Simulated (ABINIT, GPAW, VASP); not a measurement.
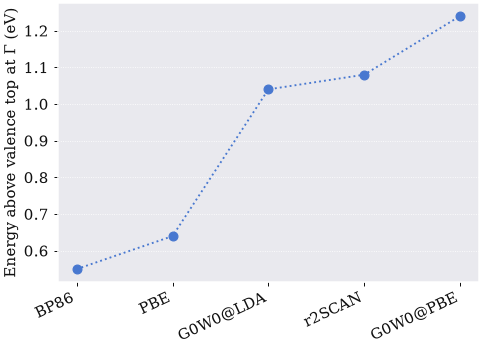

Lowest conduction level at Γ, counted from the valence-band top at Γ, by several methods on one cell of wurtzite InP, space group P6_3mc, 4 atoms in the cell; a = 4.168 Å, c = 6.840 Å (hexagonal axes). All runs are without spin-orbit coupling and carry no moments.

Question: How do the methods rank at Γ?

Answer: From low to high: BP86 0.55, PBE 0.64, G0W0@LDA 1.04, r2SCAN 1.08, G0W0@PBE 1.24 eV. Too close to rank are G0W0@LDA against r2SCAN (different programs, potentials, meshes and cutoffs).

| method | program | Γ (eV) |
| --- | --- | --- |
| BP86 | ABINIT | 0.55 |
| PBE | ABINIT | 0.64 |
| G0W0@LDA | VASP | 1.04 |
| r2SCAN | ABINIT | 1.08 |
| G0W0@PBE | GPAW | 1.24 |

Settings. BP86: JTH PAW PBE v2.0, 7×7×4 k mesh, 599 eV cutoff, Fermi-Dirac smearing of 0.05 eV (ABINIT). PBE: JTH PAW PBE v2.0, 9×9×5 k mesh, 599 eV cutoff, Fermi-Dirac smearing of 0.05 eV (ABINIT 10.8.3 (patched build)). G0W0@LDA: LDA, VASP PAW LDA potentials, release 64 (In_d_GW, P_GW), 4×4×2 k mesh, 500 eV cutoff, Gaussian smearing of 0.01 eV (VASP 6.6.1), G0W0 with GW iterations 1, cutoff of the response function 120 eV, frequency points 50 and empty bands 307. r2SCAN: JTH PAW PBE v2.0, 7×7×4 k mesh, 707 eV cutoff, Fermi-Dirac smearing of 0.05 eV (ABINIT 10.8.3 (patched build)). G0W0@PBE: PBE, GPAW PAW data sets (gpaw-data 1.2.1), 4×4×2 k mesh, 450 eV cutoff, Fermi-Dirac smearing of 0.001 eV (GPAW), G0W0 with response cutoff 150 eV, frequency model plasmon pole and response bands 429, extrapolated in the response cutoff.

These are five of the 17 methods that were run on this cell. Runs that lie over 0.07 eV from the median of the programs for their method weren't drawn. The runs come from different programs and meshes, which adds differences of its own. Spin-orbit coupling is left out, which matters for In. The usual form of InP is zincblende. LDA, GGA and most meta-GGA functionals understate gaps. BP86 and r2SCAN: the PAW data sets were made with another functional. G0W0@LDA and G0W0@PBE: the k mesh is coarse, so the values aren't converged. G0W0@LDA: bands, screening cutoff and mesh are small and nothing is extrapolated, so the quasiparticle values aren't converged. G0W0@PBE: the quasiparticle gap is taken among the few k points that were corrected. G0W0@PBE: the long-wavelength limit can be off by a per cent or two. The GW runs differ in bands or cutoffs. The GW values that aren't extrapolated fall short of the basis limit.

Wall times with 4 atoms in the input: GPAW, 21 min on one thread. The times give a sense of scale. The hosts were shared with other jobs, which can slow a run.
